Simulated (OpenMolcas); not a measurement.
Cr³⁺: multiconfigurational calculation

System: Cr³⁺, among 8 point charges of −0.8 e at 1.94 Å, cube (Oh), whose field is part of the energies.
Method: state-averaged SS-CASPT2, IPEA shift 0.25, imaginary shift 0.1 hartree, closed shells 3s 3p correlated, active space 3 electrons in the shell 3d, basis ANO-RCC-VDZP, DKH2 scalar Hamiltonian, spin-orbit coupling by RASSI with atomic mean-field integrals (OpenMolcas).

## Input
```
&GATEWAY
Coord
1

Cr 0.0 0.0 0.0
Basis=ANO-RCC-VDZP
Group=XYZ
NoMove
AngMom=0.0 0.0 0.0
AMFI
XField
4 Angstrom 0
1.120060 1.120060 1.120060 -0.800000
1.120060 1.120060 -1.120060 -0.800000
1.120060 -1.120060 1.120060 -0.800000
1.120060 -1.120060 -1.120060 -0.800000
&SEWARD
&RASSCF
FileOrb=start.orb
Symmetry=1
Spin=4
nActEl=3 0 0
Inactive=3 6
Ras2=5 0
CIRoot=10 10 1
SDav=10
CIMx=300
Iter=120 100
PrWF=0.3
OrbListing=Nothing
MaxOrb=0
>>> COPY $Project.JobIph JOB001
&RASSCF
FileOrb=start.orb
Symmetry=1
Spin=2
nActEl=3 0 0
Inactive=3 6
Ras2=5 0
CIRoot=40 40 1
SDav=40
CIMx=300
Iter=120 100
PrWF=0.3
OrbListing=Nothing
MaxOrb=0
>>> COPY $Project.JobIph JOB002
&RASSI
NrOfJobIphs=2 10 40
1 2 3 4 5 6 7 8 9 10
1 2 3 4 5 6 7 8 9 10 11 12 13 14 15 16 17 18 19 20 21 22 23 24 25 26 27
28 29 30 31 32 33 34 35 36 37 38 39 40
IphNames
JOB001
JOB002
EJob
SpinOrbit
DIPRint=1.0
SOCoupling=1000.0
Subsets=2
Property=9
'ANGMOM' 1 'ANGMOM' 2 'ANGMOM' 3 'MLTPL  1' 1 'MLTPL  1' 2 'MLTPL  1' 3
'AMFI' 1 'AMFI' 2 'AMFI' 3
SOProperty=3
'ANGMOM' 1 'ANGMOM' 2 'ANGMOM' 3
>>> COPY JOB001 $Project.JobIph
&CASPT2
Multistate=10 1 2 3 4 5 6 7 8 9 10
NoMult
Frozen=2 3
IPEA=0.25
Imaginary=0.1
MaxIter=60
WThr=0.0 0.3 0.05
PrWF=0.5
NoMix
>>> COPY JOB002 $Project.JobIph
&CASPT2
Multistate=40 1 2 3 4 5 6 7 8 9 10 11 12 13 14 15 16 17 18 19 20 21 22
23 24 25 26 27 28 29 30 31 32 33 34 35 36 37 38 39 40
NoMult
Frozen=2 3
IPEA=0.25
Imaginary=0.1
MaxIter=60
WThr=0.0 0.3 0.05
PrWF=0.5
NoMix
```

The file start.orb holds starting orbitals from an earlier step. A driver script formed the levels outside the program, from RASSI's spin-orbit matrix and the CASPT2 energies (for multi-state variants, the effective Hamiltonian), averaged over the components of each term or state. The log and the time are those of the CASPT2 step.

Hardware: 1 thread of Arm Neoverse V1, 24 GiB of memory available, shared host.

Run as:
```bash
OMP_NUM_THREADS=1 MOLCAS_MEM=1689 MOLCAS_PROJECT=a pymolcas a.inp > a.log  # once for each step of the input, in one work folder
```

## Output (extracts)
```
--- CASPT2 ---
Orbital specifications:
      -----------------------

      Symmetry species                           1   2
                                                ag  au
      Frozen orbitals                            2   3
      Inactive orbitals                          1   3
      Active orbitals                            5   0
      Secondary orbitals                         7  13
      Deleted orbitals                           0   0
      Number of basis functions                 15  19
Type of calculation                        SS-CASPT2
      Fock operator                              state-specific
      IPEA shift                                 0.25
      Real shift                                 0.00
      Imaginary shift                            0.10
      The input orbitals will be transformed to quasi-canonical
Reference energy:       -1053.0045562887
      E2 (Non-variational):      -0.2560503757
      Shift correction:          -0.0000806225
      E2 (Variational):          -0.2561309983
      Total energy:           -1053.2606872870
      Residual norm:              0.0000008460
      Reference weight:           0.95909
      Contributions to the CASPT2 correlation energy
      Active & Virtual Only:         -0.0161061262
      One Inactive Excited:          -0.1115813045
      Two Inactive Excited:          -0.1283629450
Reference energy:       -1053.0045562887
      E2 (Non-variational):      -0.2549071351
      Shift correction:          -0.0000783026
      E2 (Variational):          -0.2549854376
      Total energy:           -1053.2595417263
      Residual norm:              0.0000006270
      Reference weight:           0.95959
      Contributions to the CASPT2 correlation energy
      Active & Virtual Only:         -0.0157842386
      One Inactive Excited:          -0.1111032577
      Two Inactive Excited:          -0.1280196388
::    CASPT2 Root  1     Total energy:  -1053.26068729
::    CASPT2 Root  2     Total energy:  -1053.25954173
::    CASPT2 Root  3     Total energy:  -1053.26006741
::    CASPT2 Root  4     Total energy:  -1053.25544233
::    CASPT2 Root  5     Total energy:  -1053.25404026
::    CASPT2 Root  6     Total energy:  -1053.25412932
::    CASPT2 Root  7     Total energy:  -1053.23999404
::    CASPT2 Root  8     Total energy:  -1053.18888513
::    CASPT2 Root  9     Total energy:  -1053.18897509
::    CASPT2 Root 10     Total energy:  -1053.18872235
--- CASPT2 ---
Orbital specifications:
      -----------------------

      Symmetry species                           1   2
                                                ag  au
      Frozen orbitals                            2   3
      Inactive orbitals                          1   3
      Active orbitals                            5   0
      Secondary orbitals                         7  13
      Deleted orbitals                           0   0
      Number of basis functions                 15  19
Type of calculation                        SS-CASPT2
      Fock operator                              state-specific
      IPEA shift                                 0.25
      Real shift                                 0.00
      Imaginary shift                            0.10
      The input orbitals will be transformed to quasi-canonical
Reference energy:       -1052.9240844187
      E2 (Non-variational):      -0.2648435662
      Shift correction:          -0.0000945693
      E2 (Variational):          -0.2649381355
      Total energy:           -1053.1890225542
      Residual norm:              0.0000004979
      Reference weight:           0.95651
      Contributions to the CASPT2 correlation energy
      Active & Virtual Only:         -0.0195163747
      One Inactive Excited:          -0.1151270264
      Two Inactive Excited:          -0.1302001651
Reference energy:       -1052.9240844187
      E2 (Non-variational):      -0.2648337803
      Shift correction:          -0.0000944504
      E2 (Variational):          -0.2649282308
      Total energy:           -1053.1890126495
      Residual norm:              0.0000005028
      Reference weight:           0.95651
      Contributions to the CASPT2 correlation energy
      Active & Virtual Only:         -0.0195169101
      One Inactive Excited:          -0.1151183378
      Two Inactive Excited:          -0.1301985325
::    CASPT2 Root  1     Total energy:  -1053.18902255
::    CASPT2 Root  2     Total energy:  -1053.18901265
::    CASPT2 Root  3     Total energy:  -1053.18952044
::    CASPT2 Root  4     Total energy:  -1053.18979272
::    CASPT2 Root  5     Total energy:  -1053.18979246
::    CASPT2 Root  6     Total energy:  -1053.18670789
::    CASPT2 Root  7     Total energy:  -1053.18661707
::    CASPT2 Root  8     Total energy:  -1053.18651242
::    CASPT2 Root  9     Total energy:  -1053.18354278
::    CASPT2 Root 10     Total energy:  -1053.16735895
::    CASPT2 Root 11     Total energy:  -1053.16713634
::    CASPT2 Root 12     Total energy:  -1053.16707549
::    CASPT2 Root 13     Total energy:  -1053.15988327
::    CASPT2 Root 14     Total energy:  -1053.15964840
::    CASPT2 Root 15     Total energy:  -1053.15977296
::    CASPT2 Root 16     Total energy:  -1053.15772975
::    CASPT2 Root 17     Total energy:  -1053.15749629
::    CASPT2 Root 18     Total energy:  -1053.15763322
::    CASPT2 Root 19     Total energy:  -1053.15438550
::    CASPT2 Root 20     Total energy:  -1053.15412395
::    CASPT2 Root 21     Total energy:  -1053.14922082
::    CASPT2 Root 22     Total energy:  -1053.14922109
::    CASPT2 Root 23     Total energy:  -1053.14929315
::    CASPT2 Root 24     Total energy:  -1053.15775911
::    CASPT2 Root 25     Total energy:  -1053.15788845
::    CASPT2 Root 26     Total energy:  -1053.15426448
::    CASPT2 Root 27     Total energy:  -1053.15436994
::    CASPT2 Root 28     Total energy:  -1053.15432700
::    CASPT2 Root 29     Total energy:  -1053.09401626
::    CASPT2 Root 30     Total energy:  -1053.09393535
```

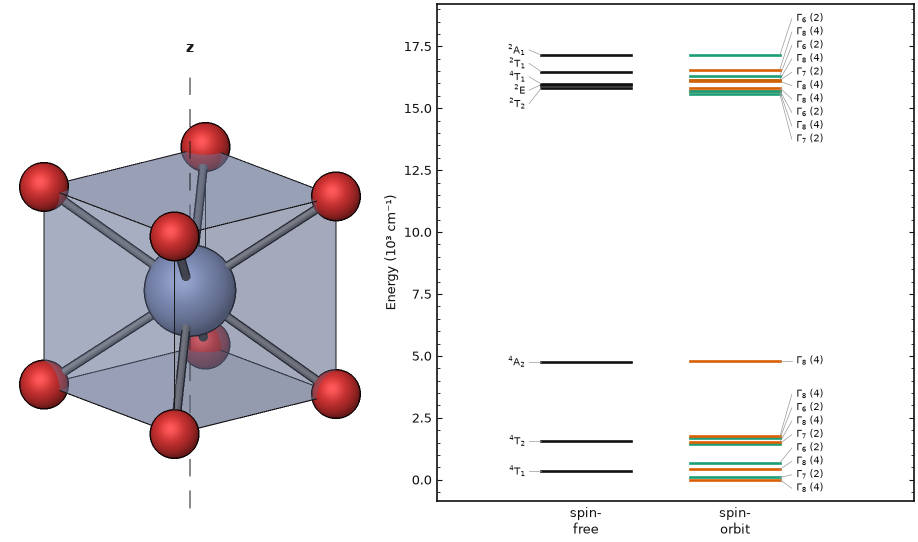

Fig. 1: Cr³⁺ (3d³) among 8 point charges of −0.8 e at 1.94 Å, arranged as: cube (Oh), with its levels. Labels give the representation in O, Td, D4 or D3 as the site allows (double group for half-integer spin) where it could be assigned and, in brackets, the degeneracy; spin-free states, where drawn, share the zero of the spin-orbit levels. The ground level is Γ₈, 4-fold degenerate, 100 % from states of spin multiplicity 4. The next level lies at 94 cm⁻¹ (Γ₇). The lowest spin-free state is ⁴T₁, from the free-ion F term; of the same spin there follow at 1,220 cm⁻¹ (⁴T₂), 4,410 cm⁻¹ (⁴A₂) and 15,600 cm⁻¹ (⁴T₁) above it.

## Key numbers

```tsv
quantity	value
outcome	converged; degenerate states are split by up to 308 cm⁻¹
energy of the lowest spin-free term	−1053.26010 hartree
energy of the lowest spin-orbit level	−1053.26168 hartree
CASPT2 correlation energy	−0.2555 hartree
largest spread among components of a term	307.7 cm⁻¹
lowest reference weight	0.949
wall time	3.9 s
```

## Notes

The components of ⁴T2, which symmetry makes degenerate, are split by 308 cm⁻¹ in CASPT2, and those of 7 more by over 50 cm⁻¹. This is an artefact; the levels of such states rest on averages and are uncertain by about as much. Limits: point charges lack covalency, field too small at true ligand charges.
